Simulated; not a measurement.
**Single-point calculation of RbAu**

The run: single-point calculation of RbAu (2 atoms in the cell). Method and program: DFT, r2SCAN, PAW with the program's default frozen-core files, scalar-relativistic; levels at fixed fractional wave vectors of a strained or displaced cell, no spin polarisation.

The structure derives from an entry of the Crystallography Open Database. It belongs to a series of runs on one base structure; here: film at in-plane strain -0.01. Figures and captions count atoms from 1; the log counts them from 0 in places.

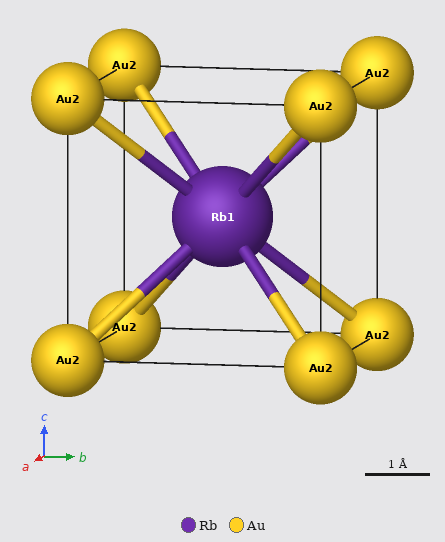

**Figure 1.** The structure (ball-and-stick view of the cell of the calculation, seen slightly off an axis; atoms are numbered from 1 in the order of the input). Near neighbours in the crystal (not all of them lie inside the picture): Rb has 8 Au at 3.54 Å; Au has 8 Rb at 3.54 Å.

**The input**
```yaml
crystal:
  lattice:
    - [4.05702, 0.0, 0.0]
    - [0.0, 4.05702, 0.0]
    - [0.0, 0.0, 4.13616444176]
  atoms:
    - { symbol: Rb, position: [0.5, 0.5, 0.5] }
    - { symbol: Au, position: [0.0, 0.0, 0.0] }
kpoints:
  mp_grid: { grid: [6, 6, 6] }
scf:
  occupations: { method: fixed }
  convergence: { dr2_threshold: 1.0e-10 }
hamiltonian:
  xc: r2scan
  pseudopotentials: { kind: paw }
output:
  forces: true
  stress: true
  eigenstates:
    kpoints:
      - [0.0, 0.0, 0.0]
      - [0.0, 0.0, 0.5]
      - [0.0, 0.5, 0.0]
      - [0.5, 0.0, 0.0]
      - [0.5, 0.5, 0.5]
      - [-0.5, -0.5, 0.0]
      - [-0.5, 0.0, -0.5]
      - [0.0, -0.5, -0.5]
  eigenvalues: true
```

Launched with:
```bash
dft run input.yaml --threads 1 --pin off --max-ram 3072MiB --backend cpu --events-out ev --progress --plain --runs-dir out
```

**Output**
```
Engine: dft, aarch64-unknown-linux-gnu
Pseudopotentials: kind: paw
Pseudopotential: Rb, paw, valence charge 9, recommended cutoff 500 eV (meta_gga), Rb.paw
Pseudopotential: Au, paw, valence charge 19, recommended cutoff 500 eV (meta_gga), Au.paw
Functional definition: r2SCAN
  parameter k0 = 0.174
  parameter k1 = 0.065
  parameter a1 = 4.9479
  exchange = r2scan_x(k0 = k0, k1 = k1, a1 = a1)
  correlation = r2scan_c
Crystal: 2 atoms, lattice volume = 68.079 Å³
Basis set: ecut = 500 eV, 1759 PW (Γ), exchange–correlation on 120×120×128 points (64 copies of the dense FFT grid, shifted against one another)
Bands: 18, of which v1, the nominal top of the filled ones, is band 14 counted from 1 (13 counted from 0)
Symmetry: 16 space group operations
Space group: P4/mmm (ITA 123), of the structure as read, at distance tolerance 4.1e-5 Å
k-points: 40 of 216
Non-local potential: Rb, projectors of the file, l = 0: 3, l = 1: 2, l = 2: 2
Non-local potential: Au, projectors of the file, l = 0: 3, l = 1: 2, l = 2: 2, l = 3: 1
PAW form: soft (Blöchl's): semilocal exchange-correlation on the pseudo side does not see the compensation charge
PAW frozen core: Rb, regenerated for the run's functional (the file was generated under x = pbe(κ = 0.804, μ = 0.2195149727645171), c = pbe(β = 0.06672455060314922))
PAW frozen core: Au, regenerated for the run's functional (the file was generated under x = pbe(κ = 0.804, μ = 0.2195149727645171), c = pbe(β = 0.06672455060314922))
PAW one-centre angular grid: Rb, 302 points (default); XC on 160 Gauss nodes
PAW one-centre angular grid: Au, 590 points (default); XC on 160 Gauss nodes
Initial density: superposition of atomic densities (neutral atoms: chi_scale 0, normalization atom), corrected by the library's trained network
Initial wavefunctions: pseudopotential atomic-orbital guess
Functional: x = r2scan, c = r2scan; τ floored in thin density (d = 2e-4 eV/Å³)
SCF iter   1: F=—  HF=-16442.102586 eV  |F-HF|=—  |Δ(HF+E_count)|=         —  Δρ=8.29e-3  dr2=7.07e-2  dr2_τ=2.46e-2  ethr=1.77e-3  ⟨swp⟩=5.0  Hψ=3126  notcnv=0  defer=75
preconditioner: auto → Resta (q_TF=auto, 2.353 Å⁻¹)  ε∞=4.5  [insulator: Δε(μ)=0.543 eV  Ē_g=10.207 eV  n_scr=18 (ndim 8)  ℏωp=19.1 eV  f_vac=0.016  ε∞_Penn≈4.5]
SCF iter   2: F=—  HF=-16442.105177 eV  |F-HF|=—  |Δ(HF+E_count)|=   2.59e-3  Δρ=2.71e-3  dr2=4.93e-3  dr2_τ=2.15e-3  ethr=2.52e-4  ⟨swp⟩=2.1  Hψ=1338  notcnv=0  defer=78
SCF iter   3: F=—  HF=-16442.105074 eV  |F-HF|=—  |Δ(HF+E_count)|=   1.03e-4  Δρ=1.31e-3  dr2=1.04e-3  dr2_τ=8.94e-5  ethr=1.76e-5  ⟨swp⟩=2.5  Hψ=1051  notcnv=0  defer=79
SCF iter   4: F=—  HF=-16442.105078 eV  |F-HF|=—  |Δ(HF+E_count)|=   4.43e-6  Δρ=2.35e-4  dr2=4.01e-5  dr2_τ=2.16e-6  ethr=3.72e-6  ⟨swp⟩=2.0  Hψ=1363  notcnv=0  defer=79
SCF iter   5: F=—  HF=-16442.105093 eV  |F-HF|=—  |Δ(HF+E_count)|=   1.47e-5  Δρ=5.19e-5  dr2=1.78e-6  dr2_τ=1.53e-7  ethr=1.43e-7  ⟨swp⟩=3.0  Hψ=1303  notcnv=0  defer=73
SCF iter   6: F=—  HF=-16442.105090 eV  |F-HF|=—  |Δ(HF+E_count)|=   3.33e-6  Δρ=9.98e-6  dr2=8.96e-8  dr2_τ=1.05e-8  ethr=6.37e-9  ⟨swp⟩=2.0  Hψ=1080  notcnv=0  defer=14
SCF iter   7: F=—  HF=-16442.105090 eV  |F-HF|=—  |Δ(HF+E_count)|=   4.59e-8  Δρ=1.85e-6  dr2=1.94e-9  dr2_τ=2.76e-10  ethr=3.20e-10  ⟨swp⟩=2.7  Hψ=1180  notcnv=0  defer=15
SCF iter   8: F=-16442.105090 eV  HF=-16442.105090 eV  |F-HF|=5.82e-11  |Δ(HF+E_count)|=   2.70e-9  Δρ=3.29e-7  dr2=6.22e-11  dr2_τ=1.10e-11  ethr=1.00e-12  ⟨swp⟩=7.1  Hψ=4408  notcnv=0
SCF 1 converged in 8 iterations: F = -16442.105090 eV  dr2 = 6.22e-11
  greatest PAW one-centre occupation: 1.002 electrons in one spin orbital (limit 2), on the Au atom at site 1 (counted from 0), in its partial waves of l = 0
```

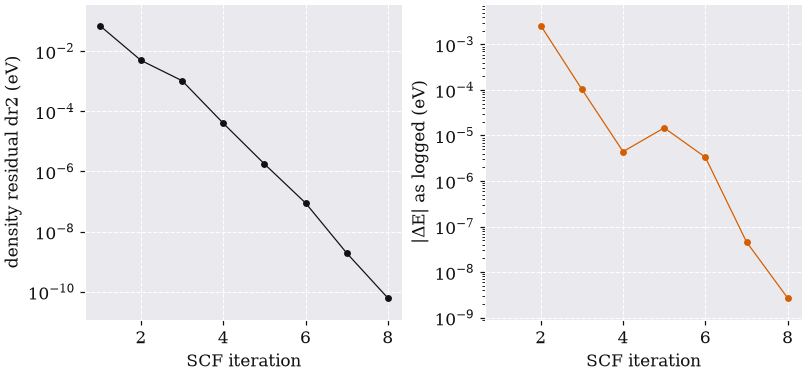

**Figure 2.** Convergence of the self-consistent field: density residual dr2 and size of the energy change against the SCF iteration. The residual falls at every step.

```
NSCF: frozen V_eff on 8 k-points
SCF converged after 8 iterations
Free energy (F): -16442.105090 eV
Harris-Foulkes:  -16442.105090 eV  (|F-HF|=5.82e-11)
Internal energy: -16442.105090 eV  (E = F + TS)
E sigma→0 (E₀):  -16442.105090 eV
Fermi energy:    7.253315 eV
--- Per-component energies (eV) ---
  E_band       = -509.798691
  E_kinetic    = 802.650867
  E_local      = -3457.984127  (includes V_loc(G=0)·N_el)
  E_nonlocal   = 246.518338
  E_hartree    = 1371.753182
  E_xc         = -343.304843
  E_vxc        = -459.805152  (∫ρ·V_xc dr)
  E_paw        = -12366.609753  (= ΣΔE_a)
  E_vpaw       = -415.047733  (= ΣTr[D̂ρ^β])
  E_aug_tail   = 0.000732  (compensation charges beyond the density's cutoff)
  E_vtau       = 30.361707  (kinetic-family band-sum trace: ∫τ·v_τ [+ j·A + Jᵃ·Aᵃ] dr)
  E_ewald      = -2694.806235
  E_core_change = -0.323251  (= ΣΔE_core)
  E_smearing   = -0.000000  (= −TS)
  E_closure    = 0.000000  (closes the sum)
  Σ components = -16442.105090   (vs F -16442.105090, Δ=0.00e0)
--- Forces (eV/Å), atoms counted from 1 ---
  atom   1  Rb     0.00000000    -0.00000000    -0.00000000
  atom   2  Au    -0.00000000     0.00000000     0.00000000
  max |Σ_I F_I| component: 5.13e-30 eV/Å
--- Stress (GPa, compression-positive) ---
        0.287160      -0.000000      -0.000000
       -0.000000       0.287160      -0.000000
       -0.000000      -0.000000       0.001618
  P = ⅓ Tr σ = 0.1920 GPa (1.920 kbar)
--- Band table (eV; the first three rows and the last of 40) ---
  k-point 0: bands = ["-98.8796", "-49.7546", "-49.7465", "-49.7465", "-20.8447", "-4.2702", "-4.2542", "-4.2542", "3.2703", "4.0405", "4.0438", "4.5472", "4.5472", "4.5762", "12.2730", "12.2880", "13.7770", "14.0939"]
  k-point 1: bands = ["-98.8796", "-49.7548", "-49.7465", "-49.7465", "-20.8396", "-4.3771", "-4.2488", "-4.2488", "3.5940", "4.0667", "4.1573", "4.5345", "4.5345", "4.5842", "11.1387", "12.2678", "13.5861", "13.5861"]
  k-point 2: bands = ["-98.8796", "-49.7552", "-49.7465", "-49.7465", "-20.8295", "-4.5786", "-4.2378", "-4.2378", "4.1135", "4.1276", "4.5101", "4.5101", "4.6002", "4.7366", "9.0118", "12.2243", "12.8815", "12.8815"]
  k-point 39: bands = ["-98.8796", "-49.7553", "-49.7475", "-49.7475", "-20.7786", "-4.5641", "-4.5641", "-4.5174", "4.3783", "4.3844", "4.3844", "4.8092", "4.8496", "7.2533", "9.1092", "9.1397", "9.1397", "15.9997"]
```

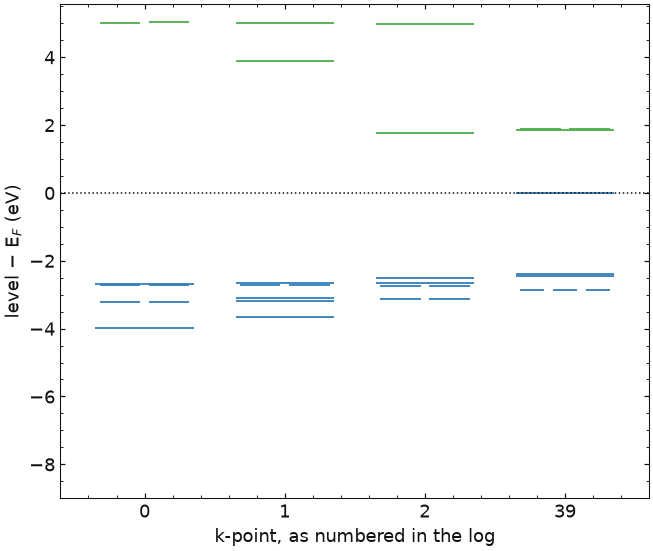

**Figure 3.** Kohn–Sham levels near the Fermi level (dotted) at the few k-points that the log prints; levels within 0.02 eV of each other stand side by side. Among these points the highest filled and lowest empty levels are 1.76 eV apart; the gap on the full mesh, 0.47 eV, has an edge at a point that isn't printed.

**Key numbers**

```json
{"quantity": "outcome", "value": "converged"}
{"quantity": "space group (tolerance 0.01 Å)", "value": "P4/mmm (123)"}
{"quantity": "electrons treated", "value": "28"}
{"quantity": "free energy", "value": "−16442.1051 eV"}
{"quantity": "Fermi energy", "value": "7.253 eV"}
{"quantity": "gap on the k-point mesh", "value": "0.47 eV"}
{"quantity": "pressure", "value": "0.19 GPa"}
{"quantity": "largest force (length of the vector)", "value": "under 0.001 eV/Å"}
{"quantity": "hardware", "value": "1 thread of Arm Neoverse V2, 24 GiB of memory available, shared host"}
{"quantity": "wall time", "value": "11 s"}
{"quantity": "peak memory", "value": "0.47 GiB"}
```

**Notes**

Spin–orbit coupling is left out, which matters for Au.
